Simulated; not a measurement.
**What do other settings change for Cu3Au-type CuAu3, size series (48 atoms)?**

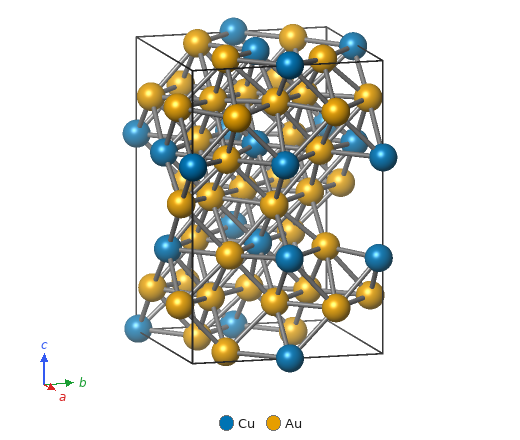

The cell (copper blue, gold orange). Some periodic images of atoms are drawn too.

The cell holds 48 atoms: 12 Cu and 36 Au. Cell: a = 7.960 Å, b = 7.960 Å, c = 11.940 Å, α = 90.0°, β = 90.0°, γ = 90.0°. It derives from CuAu3 (Cu3Au-type), repeated 2×2×3. Cu3Au-type CuAu3 (cell 3.98, 3.98, 3.98, 90, 90, 90), 2 x 2 x 3 conventional cells; every coordinate displaced by a Gaussian of 0.08 Å.

Geometry: as built.

Reference run: Kohn-Sham DFT, PBE, PAW (set soft_2, large core), plane waves, cutoff 420 eV, k-mesh 3×3×2, fermi-dirac smearing of 0.1 eV.

| Quantity | Value |
| --- | --- |
| r.m.s. force component | 0.845 eV/Å |
| pressure | 11.77 GPa |
| spacing of highest filled and lowest empty level | 0.0685 eV |
| SCF cycles | 14 |
| time | 5.1 min on 4 threads of Arm Neoverse V2, shared host |

Q: Estimate how much each variant changes the results, and its time and memory.
- Γ point alone
- support functions medium
- cutoff 300 eV

Differences are against the plane-wave reference (Kohn-Sham DFT, PBE, PAW (set soft_2, large core), plane waves), whose r.m.s. force component is 0.845 eV/Å. Energies are set beside the reference only for runs with its functional, potentials and electron count. The program adds a Pulay correction for the finite basis to its stress, so pressure follows the cutoff otherwise than in a code without one. Times are for 4 threads of Arm Neoverse V2, shared host. The reference's time includes the DOS, ELF and grids, which some other runs skip.

```
                     run  Δ force, r.m.s. (meV/Å)  share of r.m.s. force (%)  Δ energy (meV/atom)  Δ pressure (GPa)  cycles     time  host memory (GiB)
               reference                        -                          -                    -                 -      14  5.1 min                5.6
           Γ point alone                     90.2                       10.7                 30.2           -0.0401      15     13 s                1.1
support functions medium                     2.53                      0.299                -3.14            0.0179      20  9.9 min                2.7
           cutoff 300 eV                     28.9                       3.42                  128            0.0536      14  3.2 min                3.9
```

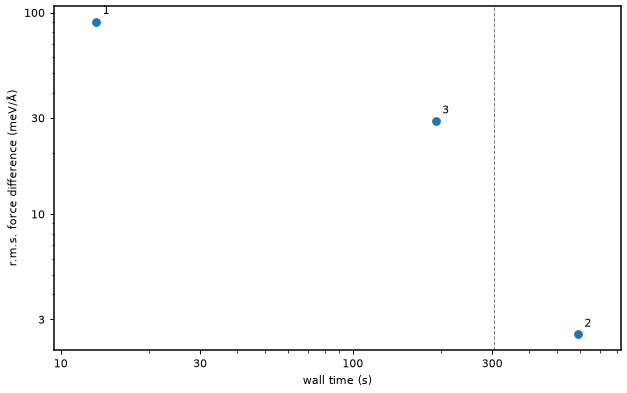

Force difference from the reference against wall time; the dashed line marks the reference's time. Points: 1 Γ point alone; 2 support functions medium; 3 cutoff 300 eV.

Among numerical settings the force difference runs from 2.5 meV/Å (support functions medium) to 90 meV/Å (Γ point alone). At 48 atoms the run with support functions medium takes roughly 1.9 times the time of plane waves (whose run also made extra analyses, so the like-for-like ratio is larger), in 20 SCF cycles against 14. Differences between support functions and plane waves include what basis error the plane-wave run still has. 

[Logs are printed without paths, hosts, clocks, repeated set-up lines and the standing remarks that a program may print on its own settings, such as how far it seeks lower states.]

[Hosts, paths, dates, database ids (printed as entryN), source tags and the programs' standing remarks are cut or masked in the printed files.]
